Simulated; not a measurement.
## Quasiparticle gap of In2S3 (Imm2)

Aim: the quasiparticle gap of In2S3 (Imm2), starting from LDA.

Method: LDA, then G0W0 on it, plane waves, PAW.

## Step 1: Starting point

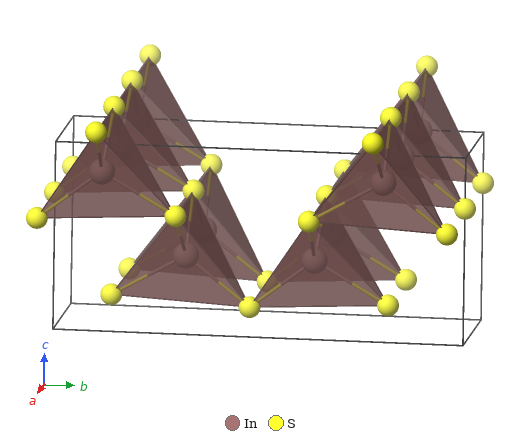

The starting structure, seen slightly off an axis (indium brown, sulfur yellow). 2×1×1 cells are drawn. This picture shows the conventional cell, with its axes. Some periodic images of atoms are drawn too.

The cell and positions are those that the Materials Project relaxed with its own functionals (PBE, PBE+U or r2SCAN), kept fixed.

The logs state that the PAW files were generated under PBE.

## Step 2: The LDA band structure

Levels along a band path and on the mesh show where this functional puts the band edges.

This step: DFT, LDA, plane waves, PAW; PAW set soft_1.

Input file input.yaml:

```yaml
crystal:
  lattice:
    - [-1.984383, 6.04316297, 2.79250246]
    - [1.984383, -6.04316297, 2.79250246]
    - [1.984383, 6.04316297, -2.79250246]
  atoms:
    - { symbol: In, position: [0.8347406, 0.99162093, 0.84311967] }
    - { symbol: In, position: [0.14850126, 0.99162093, 0.15688033] }
    - { symbol: S, position: [0.10597994, 0.76854349, 0.33743646] }
    - { symbol: S, position: [0.43110704, 0.76854349, 0.66256354] }
    - { symbol: S, position: [0.72967216, 0.72967216, 0.0] }
kpoints:
  mp_grid: { grid: [8, 8, 8] }
  band_path:
    path:
      - [[0.0, 0.0, 0.0], [0.5, -0.5, 0.5], [0.27695643, -0.27695643, 0.72304357]]
      - [[-0.27695643, 0.27695643, 0.27695643], [0.0, 0.0, 0.0], [0.30338245, 0.30338245, -0.30338245]]
      - [[0.69661755, -0.30338245, 0.30338245], [0.5, -0.5, 0.5]]
      - [[0.0, 0.0, 0.0], [0.0, 0.5, 0.0], [0.25, 0.25, 0.25], [0.5, 0.0, 0.0], [0.0, 0.0, 0.0], [0.0, 0.0, 0.5], [0.25, 0.25, 0.25]]
    npoints: 10
hamiltonian:
  xc: lda
  pseudopotentials: { kind: paw, paw: { folder: soft_1 }, xc_functional: pbe }
scf:
  occupations: { method: fermi_dirac, width: 0.02 }
  n_extra_bands: 5
output:
  eigenvalues: true
  write_density: true
  write_potential: true
  elf: true
  volumetric_format: npy
```

Launch:

```
> dft run input.yaml --threads 2 --pin off --max-ram 73728MiB --backend cuda --events-out ev --progress --plain --runs-dir out --devices 1 --max-vram 13GiB
```

Numbers of over 12 decimals in the logs are rounded to 6 here.

The program printed:

```text
basis.fft_grid_basis auto: the FFT boxes are laid along the combinations [[1, 1, 0], [0, 1, 0], [0, 1, 1]] of the cell's own vectors, 5.585, 6.947 and 3.969 Å long. The dense box has 40×48×27 points. Along the cell's own vectors, as sized, it would have 48×48×48, 2.13 times as many. Of the 4 symmetry operations that the crystal satisfies within crystal.symmetry.tolerance (time reversal apart; of a slab, those that ke [...]
scf.n_extra_bands = 5 over 22 filled bands (N_el = 44.0): the run solves 27 bands
GPUs: using 1 of 1 available (devices: 1).
Engine: dft, x86_64-unknown-linux-gnu
Pseudopotentials: kind: paw
Pseudopotential: In, paw, valence charge 13, recommended cutoff 420 eV (normal), soft_1/In.paw
Pseudopotential: S, paw, valence charge 6, recommended cutoff 420 eV (normal), soft_1/S.paw
Functional definition: SPW92
  exchange = slater_x
  correlation = pw_c
device memory: the entry about to start is reckoned to put 2.0 GiB on a device that reports 72.0 GiB free (of which the cap on the GPU budget leaves the run 13.0 GiB)
GPU FFT provider: cuFFT
GPU libraries: cuBLAS 13.8.2, cuFFT 12.4.0, cuSOLVER 12.3.4
Crystal: 5 atoms, lattice volume = 133.950 Å³
Basis set: ecut = 420 eV, 2627 PW (Γ), FFT grids on a1+a2, a2, a2+a3
Bands: 27, of which v1, the nominal top of the filled ones, is band 22 counted from 1 (21 counted from 0)
Symmetry: 4 space group operations
Space group: Imm2 (ITA 44), of the structure as read, at distance tolerance 5.1e-5 Å
k-points: 95 of 512 (time reversal used)
Non-local potential: In, projectors of the file, l = 0: 2, l = 1: 2, l = 2: 2, l = 3: 1
Non-local potential: S, projectors of the file, l = 0: 2, l = 1: 2, l = 2: 1
PAW form: soft (Blöchl's): semilocal exchange-correlation on the pseudo side does not see the compensation charge
PAW frozen core: In, regenerated for the run's functional, and the local potential with it (the file was generated under x = pbe(κ = 0.804, μ = 0.219515), c = pbe(β = 0.066725))
PAW frozen core: S, regenerated for the run's functional, and the local potential with it (the file was generated under x = pbe(κ = 0.804, μ = 0.219515), c = pbe(β = 0.066725))
PAW one-centre angular grid: In, 590 points (default); XC on 64 Gauss nodes
PAW one-centre angular grid: S, 110 points (default); XC on 64 Gauss nodes
Initial density: superposition of atomic densities (chi_scale 0.1, normalization cell, long waves kept (reshape's long-wave potential 0.05 eV rms))
Initial wavefunctions: pseudopotential atomic-orbital guess
GPU buffer pool allocated for 51840 grid points (all kernels)
GPU transforms: local potential and band sums: pruned to the plane-wave sphere, on 40×48×27
Functional: x = slater, c = lda
SCF iter   1: F=—  HF=-13525.877394 eV  |F-HF|=—  |Δ(HF+E_count)|=         —  Δρ=2.79e-2  dr2=1.13e0  ethr=3.10e-3  ⟨swp⟩=7.9  Hψ=13417  notcnv=0
preconditioner: auto → Resta (q_TF=auto, 2.266 Å⁻¹)  ε∞=3.6  [insulator: Δε(μ)=1.061 eV  Ē_g=13.120 eV  σ=0.020 eV  W_gap=1.00  n_scr=34 (ndim 8)  ℏωp=21.3 eV  f_vac=0.000  D(μ)=0.00/eV (n_scr^D=0)  ε∞_Penn≈3.6]
SCF iter   2: F=—  HF=-13525.582074 eV  |F-HF|=—  |Δ(HF+E_count)|=   2.95e-1  Δρ=1.46e-2  dr2=2.97e-1  ethr=2.56e-3  ⟨swp⟩=2.0  Hψ=3617  notcnv=0  defer=65
SCF iter   3: F=—  HF=-13525.492388 eV  |F-HF|=—  |Δ(HF+E_count)|=   8.97e-2  Δρ=2.64e-3  dr2=1.78e-2  ethr=6.74e-4  ⟨swp⟩=2.5  Hψ=3776  notcnv=0  defer=94
SCF iter   4: F=—  HF=-13525.489562 eV  |F-HF|=—  |Δ(HF+E_count)|=   2.83e-3  Δρ=9.69e-4  dr2=1.84e-3  ethr=4.05e-5  ⟨swp⟩=2.9  Hψ=3991  notcnv=0  defer=94
SCF iter   5: F=—  HF=-13525.489805 eV  |F-HF|=—  |Δ(HF+E_count)|=   2.43e-4  Δρ=3.85e-4  dr2=3.01e-4  ethr=4.18e-6  ⟨swp⟩=3.0  Hψ=4618  notcnv=0  defer=94
SCF iter   6: F=—  HF=-13525.489683 eV  |F-HF|=—  |Δ(HF+E_count)|=   1.22e-4  Δρ=1.06e-4  dr2=2.41e-5  ethr=6.84e-7  ⟨swp⟩=2.3  Hψ=3713  notcnv=0  defer=94
SCF iter   7: F=—  HF=-13525.489797 eV  |F-HF|=—  |Δ(HF+E_count)|=   1.14e-4  Δρ=3.13e-5  dr2=1.76e-6  ethr=5.49e-8  ⟨swp⟩=2.0  Hψ=3539  notcnv=0  defer=94
SCF iter   8: F=—  HF=-13525.489797 eV  |F-HF|=—  |Δ(HF+E_count)|=   2.33e-7  Δρ=9.77e-6  dr2=2.20e-7  ethr=3.99e-9  ⟨swp⟩=2.0  Hψ=4535  notcnv=0  defer=94
SCF iter   9: F=-13525.489797 eV  HF=-13525.489797 eV  |F-HF|=1.72e-8  |Δ(HF+E_count)|=   1.76e-8  Δρ=3.72e-6  dr2=2.85e-8  ethr=2.27e-10  ⟨swp⟩=10.6  Hψ=8691  notcnv=0
SCF 1 converged in 9 iterations: F = -13525.489797 eV  dr2 = 2.85e-8
  greatest PAW one-centre occupation: 0.984 electrons in one spin orbital (limit 2), on the In atom at site 1 (counted from 0), in its partial waves of l = 2
device memory: the entry about to start is reckoned to put 1.3 GiB on a device that reports 69.1 GiB free (of which the cap on the GPU budget leaves the run 13.0 GiB)
NSCF: frozen V_eff on 114 k-points
SCF converged after 9 iterations
Free energy (F): -13525.489797 eV
Harris-Foulkes:  -13525.489797 eV  (|F-HF|=1.72e-8)
Internal energy: -13525.489797 eV  (E = F + TS)
E sigma→0 (E₀):  -13525.489797 eV
Fermi energy:    5.356485 eV
--- Per-component energies (eV) ---
  E_band       = -189.120202
  E_kinetic    = 754.019554
  E_local      = -3281.623169  (includes V_loc(G=0)·N_el)
  E_nonlocal   = 768.662791
  E_hartree    = 1293.488036
  E_xc         = -544.879623
  E_vxc        = -425.307220  (∫ρ·V_xc dr)
  E_paw        = -9872.056650  (= ΣΔE_a)
  E_vpaw       = -591.847394  (= ΣTr[D̂ρ^β])
  E_aug_tail   = 0.000160  (compensation charges beyond the density's cutoff)
  E_ewald      = -2644.129559
  E_core_change = 1.028662  (= ΣΔE_core)
  E_smearing   = -0.000000  (= −TS)
  E_closure    = -0.000000  (closes the sum)
  Σ components = -13525.489797   (vs F -13525.489797, Δ=0.00e0)
--- Band table (eV; the first three rows and the last of 95) ---
  k-point 0: bands = [... 18 lower, 3.1892, 4.1632, 4.2477, 4.9619, 5.6521, 7.7774, 9.1356, 9.4170, ... 1 higher]
  k-point 1: bands = [... 18 lower, 2.8115, 4.0514, 4.0814, 4.5614, 6.3098, 8.2796, 9.1723, 9.4787, ... 1 higher]
  k-point 2: bands = [... 18 lower, 2.5415, 3.6230, 3.7324, 4.1201, 7.1467, 8.5007, 8.7570, 9.1598, ... 1 higher]
  k-point 94: bands = [... 18 lower, 3.2241, 3.2309, 3.4044, 5.0318, 6.9458, 7.2828, 7.3436, 9.4700, ... 1 higher]
```

Elapsed: 13 s, on 1 × NVIDIA H100 80GB HBM3 (shared by 6 runs) with 2 threads of AMD EPYC 7R13 (Zen 3), shared host; peak memory 1 GiB; 7.5 s of CPU time.

This step gave:

| Item | Value |
| --- | --- |
| filled bands | 22 |
| gap | 0.6203 eV |
| valence top at | X |
| conduction bottom at | Γ |
| least direct gap | 0.6902 eV |

Over mesh and path the gap is 0.620 eV, from k = (0.500, -0.500, 0.500) to k = Γ. The least direct gap found is 0.690 eV, at k = Γ.

Electronic bands along the path, in eV, zero at the top of the highest nominally filled band:

| point | band 19 | band 20 | band 21 | band 22 | band 23 | band 24 | band 25 | band 26 |
| --- | --- | --- | --- | --- | --- | --- | --- | --- |
| Γ | -1.84 | -0.87 | -0.78 | -0.07 | 0.62 | 2.75 | 4.10 | 4.39 |
| X | -1.81 | -1.80 | -1.63 | 0.00 | 1.91 | 2.25 | 2.31 | 4.44 |
| F0 | -2.28 | -2.07 | -1.57 | -1.39 | 2.51 | 2.77 | 2.79 | 3.03 |
| jump to Σ0 | -2.28 | -2.07 | -1.57 | -1.39 | 2.51 | 2.77 | 2.79 | 3.03 |
| Γ | -1.84 | -0.87 | -0.78 | -0.07 | 0.62 | 2.75 | 4.10 | 4.39 |
| Λ0 | -1.94 | -1.47 | -1.25 | -0.17 | 1.51 | 2.12 | 3.07 | 5.06 |
| jump to G0 | -1.94 | -1.47 | -1.25 | -0.17 | 1.51 | 2.12 | 3.07 | 5.06 |
| X | -1.81 | -1.80 | -1.63 | 0.00 | 1.91 | 2.25 | 2.31 | 4.44 |
| jump to Γ | -1.84 | -0.87 | -0.78 | -0.07 | 0.62 | 2.75 | 4.10 | 4.39 |
| R | -2.80 | -1.64 | -1.42 | -0.84 | 1.90 | 3.12 | 4.40 | 4.70 |
| W | -2.28 | -2.01 | -1.44 | -0.87 | 2.24 | 2.92 | 4.39 | 4.83 |
| S | -2.10 | -1.69 | -1.39 | -0.22 | 1.66 | 2.31 | 3.63 | 4.69 |
| Γ | -1.84 | -0.87 | -0.78 | -0.07 | 0.62 | 2.75 | 4.10 | 4.39 |
| T | -2.14 | -2.02 | -1.81 | -1.42 | 2.51 | 2.52 | 3.01 | 3.73 |
| W | -2.28 | -2.01 | -1.44 | -0.87 | 2.24 | 2.92 | 4.39 | 4.83 |

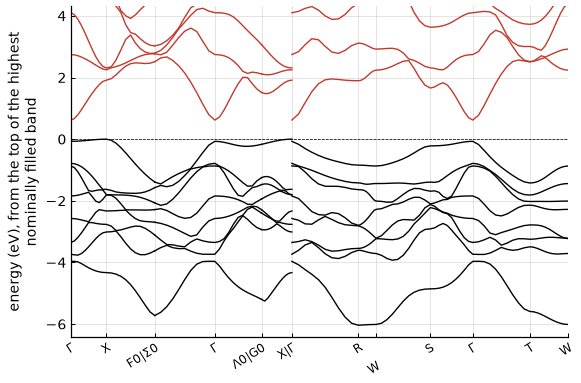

Electronic bands along the path; lines of filled and empty bands in two colours.

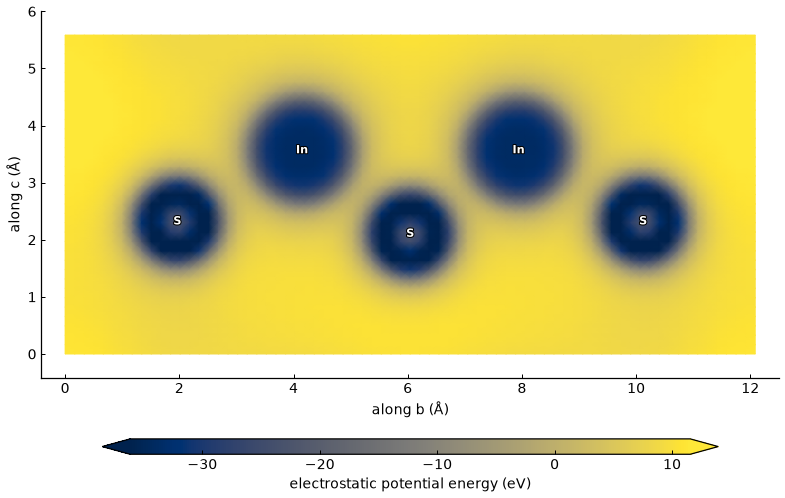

Electrostatic potential energy in the bc plane of the conventional cell at fractional x = 0.000, with atoms of In and S within 0.2 Å of it. With pseudopotentials it is smooth inside the atoms' cores, unlike the true potential. The map starts off the cell's origin, so that atoms lie inside it.

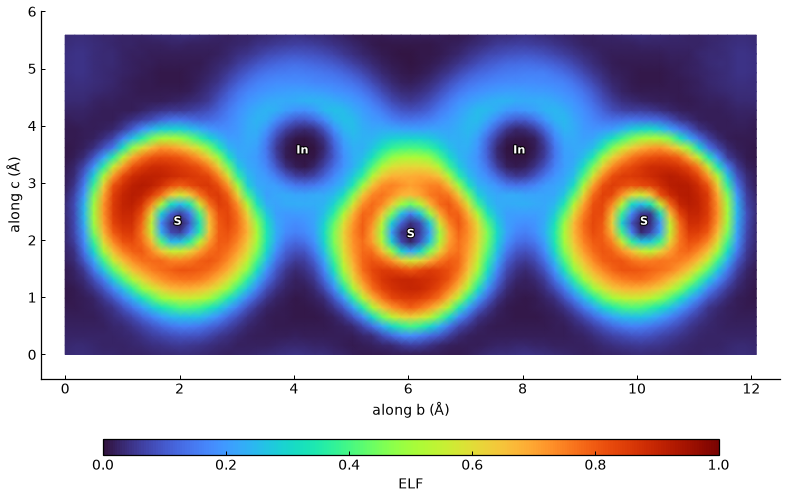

ELF in the bc plane of the conventional cell at fractional x = 0.000, with atoms of In and S within 0.2 Å of it. It is the smooth field of the valence electrons, not physical close to the nuclei. The map starts off the cell's origin, so that atoms lie inside it.

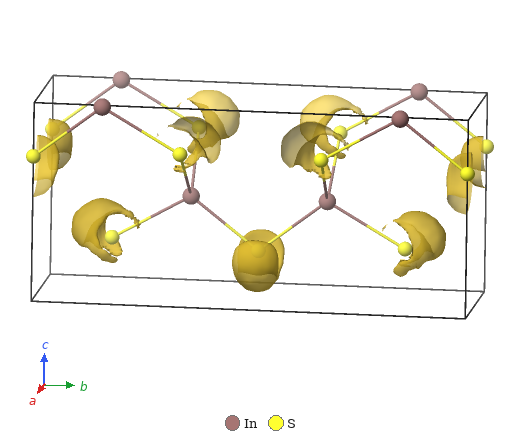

Surface of ELF = 0.85.

(Continued in part 2 of 2.)

[Paths, hosts, dates, memory and timing lines, banners, echoed tables and standing remarks are left out of the program output.]

[Logs are printed without paths, hosts, clocks, repeated set-up lines and the standing remarks that a program may print on its own settings, such as how far it seeks lower states.]

[Runs of the session that timed out or met a known fault of the program may be left out.]

[Cells called generated may have been cut or substituted from an entry of the Crystallography Open Database or the Materials Project.]

[Hosts, paths, dates, database ids (printed as entryN), source tags and the programs' standing remarks are cut or masked in the printed files.]

[Where an RPA ε∞ is given, it is that of the G0W0 mesh and is not shown converged in it. Names of k-points follow the symmetry that the program found, which can be lower than the space group named. Band edges on a path are those of the sampled points; other points can move an edge, and change direct to indirect where valleys lie close.]

[Hybrid gaps are those of their k-mesh and are not shown converged in it.]
